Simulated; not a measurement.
## Li2Si2O5 (Ccc2): the host for defect calculations

Aim: the runs on the perfect crystal Li2Si2O5 (Ccc2) that a defect calculation needs first.

Main program and level: unnamed code; plane-wave PAW DFT, LDA; relaxation of the host's cell and atoms, in the first sound run; inputs show where later runs differ.

### Step 1. The structure

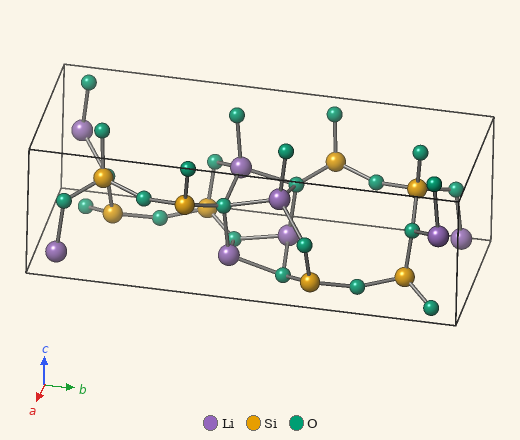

Start, viewed slightly off an axis; lithium purple, silicon orange, oxygen teal. This picture shows the conventional cell, with its axes. Some periodic images of atoms are drawn too.

### Step 2. Host cell relaxation

Cell and atoms are relaxed together, until forces and stress fall under their thresholds.

The input, cell/input.yaml:

```yaml
crystal:
  lattice:
    - [2.8953785, -7.3067976, 0.0]
    - [2.8953785, 7.3067976, 0.0]
    - [0.0, 0.0, 4.7694786]
  atoms:
    - { symbol: Li, position: [0.79150227, 0.90585312, 0.40546761] }
    - { symbol: Li, position: [0.90585312, 0.79150227, 0.90546761] }
    - { symbol: Li, position: [0.09414688, 0.20849773, 0.90546761] }
    - { symbol: Li, position: [0.20849773, 0.09414688, 0.40546761] }
    - { symbol: Si, position: [0.50811691, 0.8032582, 0.90541859] }
    - { symbol: Si, position: [0.49188309, 0.1967418, 0.90541859] }
    - { symbol: Si, position: [0.1967418, 0.49188309, 0.40541859] }
    - { symbol: Si, position: [0.8032582, 0.50811691, 0.40541859] }
    - { symbol: O, position: [0.09732964, 0.23913393, 0.50201613] }
    - { symbol: O, position: [0.23913393, 0.09732964, 0.00201613] }
    - { symbol: O, position: [0.0, 0.5, 0.46364252] }
    - { symbol: O, position: [0.90267036, 0.76086607, 0.50201613] }
    - { symbol: O, position: [0.5, 0.0, 0.96364252] }
    - { symbol: O, position: [0.73209257, 0.45730299, 0.06894375] }
    - { symbol: O, position: [0.45730299, 0.73209257, 0.56894375] }
    - { symbol: O, position: [0.54269701, 0.26790743, 0.56894375] }
    - { symbol: O, position: [0.26790743, 0.54269701, 0.06894375] }
    - { symbol: O, position: [0.76086607, 0.90267036, 0.00201613] }
basis:
  ecutwfc: 420
  xc_grid: 2
hamiltonian:
  xc: lda
kpoints:
  mp_grid: { grid: [5, 5, 6] }
scf:
  occupations: { method: fixed }
  max_iter: 100
relax:
  f_tol: 0.005
  max_steps: 60
  cell: {}
output:
  forces: true
  stress: true
checkpoint:
  write: "../cell.run"
  compress: false
  write_wavefunctions: false
  write_every: 100000
```

Launch:

```console
dft run input.yaml --threads 4 --pin off --max-ram 7536MiB --backend cpu --events-out ev --progress --plain --runs-dir out
```

Numbers of over 12 decimals in the logs are rounded to 6 here.

Output:

```text
[... repeated set-up lines and file paths are left out, and long positions are rounded to six places ...]
Engine: dft, x86_64-unknown-linux-gnu
Pseudopotentials: kind: paw
Pseudopotential: Li, paw, valence charge 3, recommended cutoff 420 eV (normal), Li.paw
Pseudopotential: Si, paw, valence charge 4, recommended cutoff 420 eV (normal), Si.paw
Pseudopotential: O, paw, valence charge 6, recommended cutoff 420 eV (normal), O.paw
Functional definition: SPW92
  exchange = slater_x
  correlation = pw_c
Crystal: 18 atoms, lattice volume = 201.806 Å³
Basis set: ecut = 420 eV, 3947 PW (Γ), exchange–correlation on 108×108×64 points (8 copies of the dense FFT grid, shifted against one another)
Bands: 62, of which v1, the nominal top of the filled ones, is band 44 counted from 1 (43 counted from 0)
Symmetry: 4 space group operations
Space group: Ccc2 (ITA 37), of the structure as read, at distance tolerance 5.9e-5 Å
k-points: 36 of 150 (time reversal used)
Non-local potential: Li, projectors of the file, l = 0: 3, l = 1: 2, l = 2: 1
Non-local potential: Si, projectors of the file, l = 0: 2, l = 1: 2, l = 2: 2
Non-local potential: O, projectors of the file, l = 0: 2, l = 1: 2, l = 2: 1
PAW form: soft (Blöchl's): semilocal exchange-correlation on the pseudo side does not see the compensation charge
PAW frozen core: Si, regenerated for the run's functional, and the local potential with it (the file was generated under x = pbe(κ = 0.804, μ = 0.219515), c = pbe(β = 0.066725))
PAW frozen core: O, regenerated for the run's functional, and the local potential with it (the file was generated under x = pbe(κ = 0.804, μ = 0.219515), c = pbe(β = 0.066725))
PAW one-centre angular grid: Li, 110 points (default); XC on 64 Gauss nodes
PAW one-centre angular grid: Si, 110 points (default); XC on 64 Gauss nodes
PAW one-centre angular grid: O, 110 points (default); XC on 64 Gauss nodes
Initial density: superposition of atomic densities (neutral atoms: chi_scale 0, normalization atom), corrected by the library's trained network
Initial wavefunctions: pseudopotential atomic-orbital guess
Functional: x = slater, c = lda
SCF iter   1: F=—  HF=-8817.534812 eV  |F-HF|=—  |Δ(HF+E_count)|=         —  Δρ=1.40e-2  dr2=3.54e-1  ethr=1.77e-3  ⟨swp⟩=4.6  Hψ=8569  notcnv=0  defer=575
preconditioner: auto → Resta (q_TF=auto, 2.376 Å⁻¹)  ε∞=3.1  [insulator: Δε(μ)=5.017 eV  Ē_g=16.125 eV  n_scr=44 (ndim 8)  ℏωp=23.4 eV  f_vac=0.111  ε∞_Penn≈3.1]
SCF iter   2: F=—  HF=-8817.421683 eV  |F-HF|=—  |Δ(HF+E_count)|=   1.13e-1  Δρ=4.16e-3  dr2=1.39e-2  ethr=4.03e-4  ⟨swp⟩=2.0  Hψ=3484  notcnv=0  defer=572
SCF iter   3: F=—  HF=-8817.415323 eV  |F-HF|=—  |Δ(HF+E_count)|=   6.36e-3  Δρ=1.75e-3  dr2=4.36e-3  ethr=1.58e-5  ⟨swp⟩=2.0  Hψ=3450  notcnv=0  defer=252
automatic band count: iteration 3 solves 53 bands in place of 62: the levels show a gap, and the empty bands left out lie too high to hold charge; the band table lists the bands solved (type scf.n_extra_bands for more)
SCF iter   4: F=—  HF=-8817.413761 eV  |F-HF|=—  |Δ(HF+E_count)|=   1.56e-3  Δρ=5.72e-4  dr2=5.58e-4  ethr=4.96e-6  ⟨swp⟩=2.0  Hψ=3450  notcnv=0  defer=252
SCF iter   5: F=—  HF=-8817.413673 eV  |F-HF|=—  |Δ(HF+E_count)|=   8.84e-5  Δρ=1.62e-4  dr2=5.79e-5  ethr=6.34e-7  ⟨swp⟩=2.0  Hψ=2874  notcnv=0  defer=229
SCF iter   6: F=—  HF=-8817.413681 eV  |F-HF|=—  |Δ(HF+E_count)|=   7.70e-6  Δρ=3.23e-5  dr2=3.12e-6  ethr=6.58e-8  ⟨swp⟩=2.8  Hψ=3385  notcnv=0  defer=122
SCF iter   7: F=—  HF=-8817.413683 eV  |F-HF|=—  |Δ(HF+E_count)|=   1.89e-6  Δρ=1.15e-5  dr2=2.31e-7  ethr=3.54e-9  ⟨swp⟩=2.7  Hψ=3426  notcnv=0  defer=124
SCF iter   8: F=-8817.413682 eV  HF=-8817.413683 eV  |F-HF|=4.98e-8  |Δ(HF+E_count)|=   1.27e-8  Δρ=6.72e-6  dr2=6.97e-8  ethr=1.14e-10  ⟨swp⟩=5.0  Hψ=7300  notcnv=0
SCF 1 converged in 8 iterations: F = -8817.413682 eV  dr2 = 6.97e-8
  greatest PAW one-centre occupation: 1.000 electrons in one spin orbital (limit 2), on the Li atom at site 3 (counted from 0), in its partial waves of l = 0
relax step   1: F+E_penalty+E_count = -8817.41368249 eV  Δ(F+E_penalty+E_count) = +0.000e0 eV  max|allowed force component| = 1.478e-1 eV/Å  Δτ_max = 0.0000 Å  P = -2.416 GPa  Ω = 201.806 Å³  (8 SCF iters, dr2 threshold 1.00e-7 eV, accepted)
[... the SCF cycles and remarks between the steps are left out from here to the last step ...]
relax step   2: F+E_penalty+E_count = -8817.44870095 eV  Δ(F+E_penalty+E_count) = -3.502e-2 eV  max|allowed force component| = 9.890e-2 eV/Å  Δτ_max = 0.0070 Å  P = -1.304 GPa  Ω = 199.798 Å³  energy of the carried Pulay correction = +1.002e-2 eV  (6 SCF iters, dr2 threshold 1.80e-6 eV, accepted)
relax step   3: F+E_penalty+E_count = -8817.47576550 eV  Δ(F+E_penalty+E_count) = -2.706e-2 eV  max|allowed force component| = 4.219e-2 eV/Å  Δτ_max = 0.0130 Å  P = +0.131 GPa  Ω = 197.066 Å³  energy of the carried Pulay correction = +2.380e-2 eV  (6 SCF iters, dr2 threshold 1.80e-6 eV, accepted)
relax step   4: F+E_penalty+E_count = -8817.47709244 eV  Δ(F+E_penalty+E_count) = -1.327e-3 eV  max|allowed force component| = 7.114e-2 eV/Å  Δτ_max = 0.0044 Å  P = +0.194 GPa  Ω = 196.867 Å³  energy of the carried Pulay correction = +2.482e-2 eV  (5 SCF iters, dr2 threshold 1.11e-7 eV, accepted)
relax step   5: F+E_penalty+E_count = -8817.47756536 eV  Δ(F+E_penalty+E_count) = -4.729e-4 eV  max|allowed force component| = 2.073e-2 eV/Å  Δτ_max = 0.0021 Å  P = +0.069 GPa  Ω = 196.895 Å³  energy of the carried Pulay correction = +2.468e-2 eV  (4 SCF iters, dr2 threshold 3.16e-7 eV, accepted)
relax step   6: F+E_penalty+E_count = -8817.47767345 eV  Δ(F+E_penalty+E_count) = -1.081e-4 eV  max|allowed force component| = 4.468e-3 eV/Å  Δτ_max = 0.0019 Å  P = -0.003 GPa  Ω = 196.897 Å³  energy of the carried Pulay correction = +2.466e-2 eV  (6 SCF iters, dr2 threshold 2.69e-8 eV, accepted)
relax step   7: F+E_penalty+E_count = -8817.45635004 eV  Δ(F+E_penalty+E_count) = +2.132e-2 eV  max|allowed force component| = 4.521e-3 eV/Å  Δτ_max = 0.0000 Å  P = -0.189 GPa  Ω = 196.897 Å³  stress off target by 2.07e-1 GPa  SCF on the basis re-selected at this cell (its energy is not comparable with the rows above)  (6 SCF iters)
relax step   8: F+E_penalty+E_count = -8817.45858817 eV  Δ(F+E_penalty+E_count) = -2.238e-3 eV  max|allowed force component| = 1.993e-2 eV/Å  Δτ_max = 0.0027 Å  P = -0.000 GPa  Ω = 196.493 Å³  energy of the carried Pulay correction = +2.041e-3 eV  (6 SCF iters, dr2 threshold 1.07e-7 eV, accepted)
relax step   9: F+E_penalty+E_count = -8817.45872049 eV  Δ(F+E_penalty+E_count) = -1.323e-4 eV  max|allowed force component| = 2.913e-3 eV/Å  Δτ_max = 0.0019 Å  P = +0.003 GPa  Ω = 196.477 Å³  energy of the carried Pulay correction = +2.118e-3 eV  (5 SCF iters, dr2 threshold 2.48e-8 eV, accepted)
iter 1 solved again at ethr=1.58e-7 eV; its pass at ethr=3.10e-3 eV (dr2=1.39e-4 eV) is discarded
SCF iter   1: F=—  HF=-8817.456502 eV  |F-HF|=—  |Δ(HF+E_count)|=         —  Δρ=2.33e-5  dr2=1.64e-7  ethr=1.58e-7  ⟨swp⟩=3.0  Hψ=13858  notcnv=0  defer=576
SCF iter   2: F=—  HF=-8817.456489 eV  |F-HF|=—  |Δ(HF+E_count)|=   1.32e-5  Δρ=1.07e-5  dr2=3.70e-8  ethr=1.86e-10  ⟨swp⟩=2.0  Hψ=3227  notcnv=0  defer=574
SCF iter   3: F=—  HF=-8817.456489 eV  |F-HF|=—  |Δ(HF+E_count)|=   5.94e-9  Δρ=3.56e-6  dr2=3.96e-9  ethr=4.20e-11  ⟨swp⟩=2.6  Hψ=3101  notcnv=0  defer=574
SCF iter   4: F=—  HF=-8817.456489 eV  |F-HF|=—  |Δ(HF+E_count)|=  5.28e-10  Δρ=3.99e-7  dr2=2.64e-10  ethr=4.50e-12  ⟨swp⟩=2.0  Hψ=3011  notcnv=0  defer=574
SCF iter   5: F=-8817.456489 eV  HF=-8817.456489 eV  |F-HF|=3.64e-12  |Δ(HF+E_count)|=  4.00e-11  Δρ=1.16e-7  dr2=4.29e-11  ethr=1.00e-12  ⟨swp⟩=4.0  Hψ=6491  notcnv=0
SCF 10 converged in 5 iterations: F = -8817.456489 eV  dr2 = 4.29e-11
relax step  10: F+E_penalty+E_count = -8817.45648908 eV  Δ(F+E_penalty+E_count) = +2.231e-3 eV  max|allowed force component| = 2.952e-3 eV/Å  Δτ_max = 0.0000 Å  P = -0.007 GPa  Ω = 196.477 Å³  stress off target by 1.19e-2 GPa  SCF on the basis re-selected at this cell (its energy is not comparable with the rows above)  (5 SCF iters)
basis re-selected at this cell: Δ(F+E_penalty+E_count) = +2.231e-3 eV, ΔP = -0.010 GPa vs the last step (what re-selecting the basis moved, of the pressure what is left beyond the Pulay correction that the steps carried, after the strain that the cell walked [...]
SCF converged after 5 iterations
Free energy (F): -8817.456489 eV
Harris-Foulkes:  -8817.456489 eV  (|F-HF|=3.64e-12)
Internal energy: -8817.456489 eV  (E = F + TS)
E sigma→0 (E₀):  -8817.456489 eV
Fermi energy:    2.649786 eV
--- Per-component energies (eV) ---
  E_band       = -611.765887
  E_kinetic    = 2048.724130
  E_local      = -5125.032045  (includes V_loc(G=0)·N_el)
  E_nonlocal   = 471.889786
  E_hartree    = 1810.378372
  E_xc         = -997.415863
  E_vxc        = -1190.526926  (∫ρ·V_xc dr)
  E_paw        = -3500.671364  (= ΣΔE_a)
  E_vpaw       = -437.603497  (= ΣTr[D̂ρ^β])
  E_aug_tail   = 0.026101  (compensation charges beyond the density's cutoff)
  E_ewald      = -3526.662144
  E_core_change = 1.306538  (= ΣΔE_core)
  E_smearing   = -0.000000  (= −TS)
  E_closure    = 0.000000  (closes the sum)
  Σ components = -8817.456489   (vs F -8817.456489, Δ=0.00e0)
--- Forces (eV/Å), atoms counted from 1 ---
  atom   1  Li    -0.00012294    -0.00023922     0.00031380
  atom   2  Li    -0.00012294     0.00023922     0.00031380
  atom   3  Li     0.00012294    -0.00023922     0.00031380
  atom   4  Li     0.00012294     0.00023922     0.00031380
  atom   5  Si     0.00090729    -0.00295246    -0.00096868
  atom   6  Si    -0.00090729     0.00295246    -0.00096868
  atom   7  Si    -0.00090729    -0.00295246    -0.00096868
  atom   8  Si     0.00090729     0.00295246    -0.00096868
  atom   9  O      0.00116855     0.00142660    -0.00146965
  atom  10  O      0.00116855    -0.00142660    -0.00146965
  atom  11  O      0.00000000     0.00000000     0.00168890
  atom  12  O     -0.00116855    -0.00142660    -0.00146965
  atom  13  O      0.00000000     0.00000000     0.00168890
  atom  14  O      0.00057604    -0.00056012     0.00128019
  atom  15  O      0.00057604     0.00056012     0.00128019
  atom  16  O     -0.00057604    -0.00056012     0.00128019
  atom  17  O     -0.00057604     0.00056012     0.00128019
  atom  18  O     -0.00116855     0.00142660    -0.00146965
  max |Σ_I F_I| component: 4.06e-7 eV/Å
--- Stress (GPa, compression-positive) ---
       -0.011925       0.000000       0.000000
        0.000000       0.002520       0.000000
        0.000000       0.000000      -0.010967
  P = ⅓ Tr σ = -0.0068 GPa (-0.068 kbar)
--- Relaxed structure (8 steps of the walk, 8 accepted, 2 SCFs on fresh bases) ---
  F+E_penalty+E_count = -8817.45648908 eV   max|allowed force component| = 2.952e-3 eV/Å   (the final SCF, on the basis selected at the relaxed cell)
  cell:  # Å, volume = 196.4773 Å³
    - [2.867202, -7.251320, 0.0]
    - [2.867202, 7.251320, 0.0]
    - [0.0, 0.0, 4.725056]
  atoms:
    - { symbol: Li, position: [0.791665, 0.905328, 0.404594] }
    - { symbol: Li, position: [0.905328, 0.791665, 0.904594] }
    - { symbol: Li, position: [0.094672, 0.208335, 0.904594] }
    - { symbol: Li, position: [0.208335, 0.094672, 0.404594] }
    - { symbol: Si, position: [0.509664, 0.803923, 0.905532] }
    - { symbol: Si, position: [0.490336, 0.196077, 0.905532] }
    - { symbol: Si, position: [0.196077, 0.490336, 0.405532] }
    - { symbol: Si, position: [0.803923, 0.509664, 0.405532] }
    - { symbol: O, position: [0.096396, 0.236890, 0.504432] }
    - { symbol: O, position: [0.236890, 0.096396, 0.004432] }
    - { symbol: O, position: [0.0, 0.5, 0.465644] }
    - { symbol: O, position: [0.903604, 0.763110, 0.504432] }
    - { symbol: O, position: [0.5, 0.0, 0.965644] }
    - { symbol: O, position: [0.733937, 0.461325, 0.066287] }
    - { symbol: O, position: [0.461325, 0.733937, 0.566287] }
    - { symbol: O, position: [0.538675, 0.266063, 0.566287] }
    - { symbol: O, position: [0.266063, 0.538675, 0.066287] }
    - { symbol: O, position: [0.763110, 0.903604, 0.004432] }
```

Elapsed: 63 s, on 4 threads of Intel Xeon Platinum 8488C (Sapphire Rapids), shared host; peak memory 0.8 GiB.

Step by step:

```
step  energy less that of the first step (eV)  largest force component (eV/Å)  pressure (GPa)  volume (Å³)
   1                                   0.0000                          0.1478           -2.42       201.81
   2                                  -0.0350                          0.0989           -1.30       199.80
   3                                  -0.0621                          0.0422            0.13       197.07
   4                                  -0.0634                          0.0711            0.19       196.87
   5                                  -0.0639                          0.0207            0.07       196.89
   6                                  -0.0640                          0.0045            0.00       196.90
   7                                  -0.0427                          0.0045           -0.19       196.90
   8                                  -0.0449                          0.0199            0.00       196.49
   9                                  -0.0450                          0.0029            0.00       196.48
 10*                                  -0.0428                          0.0030           -0.01       196.48
```

Relaxation steps marked * repeat the geometry before them on a plane-wave basis chosen anew for their cell, so energy and pressure can jump there. The log counts 2 steps on a newly chosen plane-wave basis, not all of them marked here; energy and pressure can jump at such steps.

Forces are held to the 4 operations that the run works with; a distortion that breaks them can't arise in this run.

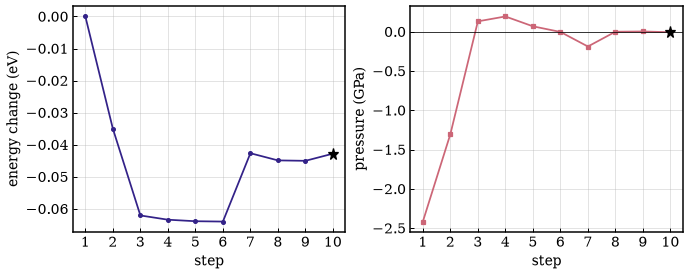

Energy and pressure along the relaxation. Stars mark steps on a basis chosen anew.

```
conventional cell, symmetrised  before   after  change
                         a (Å)   5.791   5.734  -1.0 %
                         b (Å)  14.614  14.503  -0.8 %
                         c (Å)   4.769   4.725  -0.9 %
              volume (Å³/atom)   11.21   10.92  -2.6 %
```

The atoms that moved most (Å, as changes of fractional coordinates times the final cell):

```
atom      dx      dy      dz  length
 O17  -0.017  -0.016  -0.013   0.026
 O14   0.017   0.016  -0.013   0.026
 O16  -0.017   0.016  -0.013   0.026
 O15   0.017  -0.016  -0.013   0.026
  O9  -0.009  -0.010   0.011   0.017
 O10  -0.009   0.010   0.011   0.017
 O12   0.009   0.010   0.011   0.017
 O18   0.009  -0.010   0.011   0.017
```

This step gave:

| Property | Result |
| --- | --- |
| pressure | -0.006791 GPa |

The relaxation ends with a largest force component of 0.0030 eV/Å and a pressure of -0.01 GPa.

### Step 3. Primitive cell on a dense mesh

A dense mesh gives the host's converged energy, against which the supercell's sampling is tested.

This step: plane-wave PAW DFT, LDA; single point of the host's primitive cell on a dense mesh.

The input, dense/input.yaml:

```yaml
crystal:
  lattice:
    - [2.8672017899, -7.2513200368, 0.0]
    - [2.8672017899, 7.2513200368, 0.0]
    - [0.0, 0.0, 4.7250563771]
  atoms:
    - { symbol: Li, position: [0.7916651178, 0.9053281288, 0.4045939258] }
    - { symbol: Li, position: [0.9053281288, 0.7916651178, 0.9045939258] }
    - { symbol: Li, position: [0.0946718712, 0.2083348822, 0.9045939258] }
    - { symbol: Li, position: [0.2083348822, 0.0946718712, 0.4045939258] }
    - { symbol: Si, position: [0.5096643962, 0.8039232605, 0.9055317675] }
    - { symbol: Si, position: [0.4903356038, 0.1960767395, 0.9055317675] }
    - { symbol: Si, position: [0.1960767395, 0.4903356038, 0.4055317675] }
    - { symbol: Si, position: [0.8039232605, 0.5096643962, 0.4055317675] }
    - { symbol: O, position: [0.0963960225, 0.2368899984, 0.5044322145] }
    - { symbol: O, position: [0.2368899984, 0.0963960225, 0.0044322145] }
    - { symbol: O, position: [0.0, 0.5, 0.4656443269] }
    - { symbol: O, position: [0.9036039775, 0.7631100016, 0.5044322145] }
    - { symbol: O, position: [0.5, 0.0, 0.9656443269] }
    - { symbol: O, position: [0.7339365341, 0.4613245752, 0.0662872688] }
    - { symbol: O, position: [0.4613245752, 0.7339365341, 0.5662872688] }
    - { symbol: O, position: [0.5386754248, 0.2660634659, 0.5662872688] }
    - { symbol: O, position: [0.2660634659, 0.5386754248, 0.0662872688] }
    - { symbol: O, position: [0.7631100016, 0.9036039775, 0.0044322145] }
basis:
  ecutwfc: 420
  xc_grid: 2
hamiltonian:
  xc: lda
kpoints:
  mp_grid: { grid: [5, 5, 6] }
scf:
  occupations: { method: fermi_dirac, width: 0.01 }
  max_iter: 80
```

Output:

```text
[...]
Crystal: 18 atoms, lattice volume = 196.477 Å³
Basis set: ecut = 420 eV, 3863 PW (Γ), exchange–correlation on 108×108×64 points (8 copies of the dense FFT grid, shifted against one another)
Bands: 62, of which v1, the nominal top of the filled ones, is band 44 counted from 1 (43 counted from 0)
Symmetry: 4 space group operations
[...]
k-points: 36 of 150 (time reversal used)
[...]
SCF iter   1: F=—  HF=-8817.576826 eV  |F-HF|=—  |Δ(HF+E_count)|=         —  Δρ=1.41e-2  dr2=3.47e-1  ethr=1.77e-3  ⟨swp⟩=6.2  Hψ=10204  notcnv=0  defer=175
[...]
SCF iter   8: F=-8817.456489 eV  HF=-8817.456489 eV  |F-HF|=4.58e-8  |Δ(HF+E_count)|=   3.20e-8  Δρ=6.45e-6  dr2=6.15e-8  ethr=2.23e-10  ⟨swp⟩=3.0  Hψ=4395  notcnv=0
SCF 1 converged in 8 iterations: F = -8817.456489 eV  dr2 = 6.15e-8
[...]
SCF converged after 8 iterations
Free energy (F): -8817.456489 eV
[...]
Internal energy: -8817.456489 eV  (E = F + TS)
E sigma→0 (E₀):  -8817.456489 eV
Fermi energy:    5.302602 eV
[...]
```

It took 7.8 s on 4 threads; peak memory 0.74 GiB.

[end of part 1 of 3]

[Logs are printed without paths, hosts, clocks, repeated set-up lines and the standing remarks that a program may print on its own settings, such as how far it seeks lower states.]

[Hosts, paths, dates, database ids (printed as entryN), source tags and the programs' standing remarks are cut or masked in the printed files.]

[Runs of the host that timed out are not shown.]

[For some hosts the program warned that the k-mesh of the response run may be too coarse for force constants and the static dielectric constant; such warnings are not always shown.]
